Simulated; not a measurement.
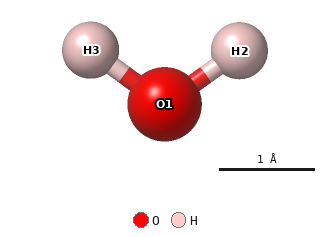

Fig. 1: The starting structure (ball-and-stick view, seen on its broad side; atoms are numbered from 1 in the order of the input).

## Geometry relaxation of H₂O

H₂O, computed with RKS PBE0-D4/def2-TZVP.

Figures and captions count atoms from 1; the log counts them from 0 in places.

What the program printed:
```
Functional definition: PBE0
  name "PBE0"
  cite "Adamo & Barone, J. Chem. Phys. 110, 6158 (1999) doi:10.1063/1.478522"
  cite "Perdew, Burke & Ernzerhof, Phys. Rev. Lett. 77, 3865 (1996) doi:10.1103/PhysRevLett.77.3865"
  parent pbe
  parameter a = 0.25
  parameter kappa = 0.804
  parameter beta = 0.06672455060314922
  exchange = (1 - a)*pbe_x(kappa = kappa, mu = beta*pi^2/3) + a*exact_x
  correlation = pbe_c(beta = beta)
239 factors; their error is unknown
mean field evaluation 1: about -2074.4091 eV, gradient 5.0e1 eV
mean field evaluation 2: about -2069.4944 eV, gradient 7.3e1 eV
mean field evaluation 4: about -2078.3180 eV, gradient 1.7e-1 eV
mean field evaluation 8: about -2078.3217 eV, gradient 2.5e-1 eV
mean field -2078.32177211 eV, -76.3769163880 hartree, gradient 1.7e-5 eV, S^2 0.000000; 0 other end points of the search recorded, 0 dependent functions left out
the calculation of the forces begins
reference -2078.32178618 eV, -76.3769169050 hartree; 5, 5 occupied and 38, 38 virtual orbitals, 239 factors
relax step   1: F+E_penalty+E_count = -2078.32603583 eV  Δ(F+E_penalty+E_count) = +0.000e0 eV  max|allowed force component| = 5.179e-1 eV/Å  Δτ_max = 0.0000 Å  (24 SCF iters, accepted)
these checks for a lower state are left out or cut short: starts, cluster_reference, orbital_swaps, neighbouring_geometries, increment
239 factors; their error is unknown
mean field evaluation 16: about -2078.3263 eV, gradient 9.5e-1 eV
mean field -2078.33138157 eV, -76.3772695291 hartree, gradient 1.2e-5 eV, S^2 0.000000; 0 other end points of the search recorded, 0 dependent functions left out
the calculation of the forces begins
reference -2078.33139553 eV, -76.3772700420 hartree; 5, 5 occupied and 38, 38 virtual orbitals, 239 factors
relax step   2: F+E_penalty+E_count = -2078.33563080 eV  Δ(F+E_penalty+E_count) = -9.595e-3 eV  max|allowed force component| = 1.584e-1 eV/Å  Δτ_max = 0.0143 Å  (28 SCF iters, accepted)
these checks for a lower state are left out or cut short: starts, cluster_reference, orbital_swaps, neighbouring_geometries, increment
239 factors; their error is unknown
mean field -2078.33297682 eV, -76.3773281536 hartree, gradient 1.2e-5 eV, S^2 0.000000; 0 other end points of the search recorded, 0 dependent functions left out
the calculation of the forces begins
reference -2078.33299079 eV, -76.3773286670 hartree; 5, 5 occupied and 38, 38 virtual orbitals, 239 factors
relax step   3: F+E_penalty+E_count = -2078.33722800 eV  Δ(F+E_penalty+E_count) = -1.597e-3 eV  max|allowed force component| = 7.095e-2 eV/Å  Δτ_max = 0.0080 Å  (27 SCF iters, accepted)
these checks for a lower state are left out or cut short: starts, cluster_reference, orbital_swaps, neighbouring_geometries, increment
239 factors; their error is unknown
mean field evaluation 32: about -2078.3294 eV, gradient 3.0e-1 eV
mean field -2078.33307678 eV, -76.3773318271 hartree, gradient 1.2e-5 eV, S^2 0.000000; 0 other end points of the search recorded, 0 dependent functions left out
the calculation of the forces begins
reference -2078.33309079 eV, -76.3773323418 hartree; 5, 5 occupied and 38, 38 virtual orbitals, 239 factors
relax step   4: F+E_penalty+E_count = -2078.33733262 eV  Δ(F+E_penalty+E_count) = -1.046e-4 eV  max|allowed force component| = 3.629e-4 eV/Å  Δτ_max = 0.0019 Å  (27 SCF iters, accepted)
```

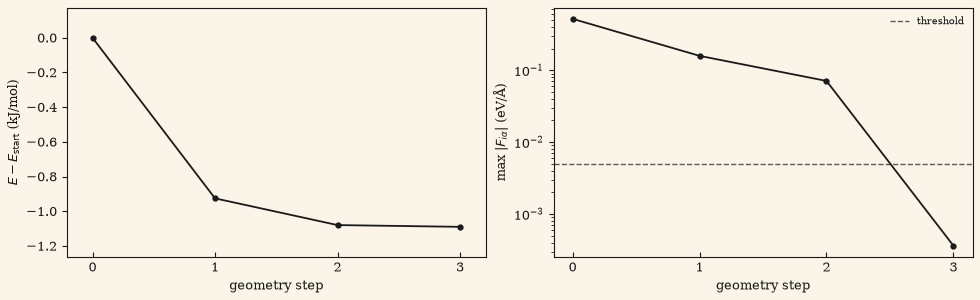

Fig. 2: Progress of the relaxation, step by step (the first geometry is step 0 here and step 1 in the log).

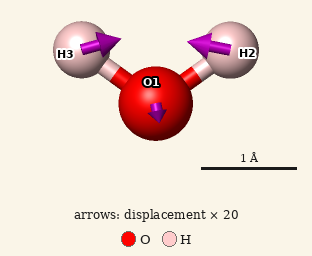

Fig. 3: The starting structure with the displacements as pink arrows, magnified 20 times (ball-and-stick view, seen at a tilt). The two geometries are laid on each other by the best rigid fit. The energy falls by 1.09 kJ/mol in 3 geometry steps. Largest force component: 0.52 eV/Å at the start, 0.00036 eV/Å at the end. The atom that moves furthest after the best rigid fit is H2 (0.023 Å). By element the largest moves are H 0.023 Å, O 0.011 Å. Among the contacts that change: O1–H2 0.971 → 0.960 Å. Among the angles that change: H2–O1–H3 108.1° → 105.1°. (Atoms are counted from 1 in the order of the input.)

```
239 factors; their error is unknown
mean field -2078.33307678 eV, -76.3773318271 hartree, gradient 1.2e-5 eV, S^2 0.000000; 1 other end points of the search recorded, 0 dependent functions left out
the calculation of the forces begins
reference -2078.33309079 eV, -76.3773323418 hartree; 5, 5 occupied and 38, 38 virtual orbitals, 239 factors
Total energy: -2078.33734663 eV, -76.3774887409 hartree
Atom 0 at     0.804640     0.812231     0.618639 Å, force     0.000048    -0.000110     0.000363 eV/Å
Atom 1 at     1.637079     0.590463     0.195968 Å, force     0.000148     0.000012    -0.000279 eV/Å
Atom 2 at     0.909775     0.541823     1.533312 Å, force    -0.000195     0.000098    -0.000084 eV/Å
Dipole moment:     0.345707    -0.181477     0.181412 e Å
```

Trajectory as extended XYZ (Å, eV, eV/Å), 4 frames, from step=1 to step=4:
```
3
Properties=species:S:1:pos:R:3:forces:R:3 step=1 energy=-2078.32604
O     0.8121    0.8077    0.6248    0.2532  -0.0681  -0.1257
H     1.6445    0.5931    0.1738   -0.4600   0.0513   0.5179
H     0.8949    0.5437    1.5493    0.2068   0.0168  -0.3922
3
Properties=species:S:1:pos:R:3:forces:R:3 step=2 energy=-2078.33563
O     0.8098    0.8094    0.6218   -0.0515   0.0417  -0.0855
H     1.6387    0.5921    0.1869   -0.0572  -0.0172   0.1584
H     0.9030    0.5430    1.5392    0.1086  -0.0245  -0.0730
3
Properties=species:S:1:pos:R:3:forces:R:3 step=3 energy=-2078.33723
O     0.8062    0.8114    0.6194   -0.0710   0.0340  -0.0241
H     1.6368    0.5909    0.1946    0.0450  -0.0185   0.0030
H     0.9084    0.5422    1.5340    0.0260  -0.0155   0.0211
3
Properties=species:S:1:pos:R:3:forces:R:3 step=4 energy=-2078.33733
O     0.8046    0.8122    0.6186    0.0000  -0.0001   0.0004
H     1.6371    0.5905    0.1960    0.0001   0.0000  -0.0003
H     0.9098    0.5418    1.5333   -0.0002   0.0001  -0.0001
```

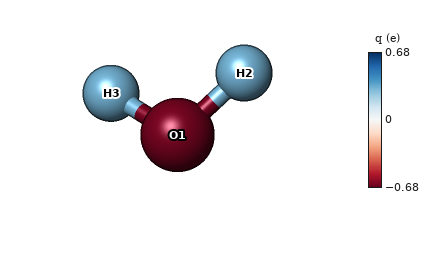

Fig. 4: Mulliken charges, as the colour of each atom (ball-and-stick view, seen at a tilt; atoms are numbered from 1 in the order of the input; Mulliken charges depend strongly on the basis). By element: O −0.65 and H +0.32 e.

The run was set up as follows.

The input:
```yaml
crystal:
  periodic: [false, false, false]
  atoms:
    - {symbol: O, position_ang: [0.812141, 0.807746, 0.624760]}
    - {symbol: H, position_ang: [1.644455, 0.593099, 0.173848]}
    - {symbol: H, position_ang: [0.894898, 0.543672, 1.549311]}
basis:
  gaussian: {orbitals: def2-TZVP}
hamiltonian: {xc: pbe0, dispersion: d4}
relax: {f_tol: 0.005, max_steps: 200}
```

Command:
```bash
dft run in.yaml --threads 8 --pin off --events-out ev --progress --plain --max-ram 19148MiB
```

Summary:

| quantity | value |
| --- | --- |
| outcome | converged |
| total energy | −2078.3373 eV |
| mean-field energy | −2078.3331 eV |
| dispersion energy | −0.0043 eV |
| SCF solution under orbital rotations | stable |
| largest force (length of the vector) at the end | under 0.001 eV/Å |
| dipole moment | 2.07 D |
| hardware | 8 threads of Intel Xeon, 31 GiB of memory available, shared host |
| peak memory | 0.48 GiB |

Time and hardware: the PBE0-D4/def2-TZVP relaxation behind this (3 atoms in its input) needed 0.4 s of wall time on 8 threads of Intel Xeon Platinum 8488C. The machine was shared, and the program was a development build.
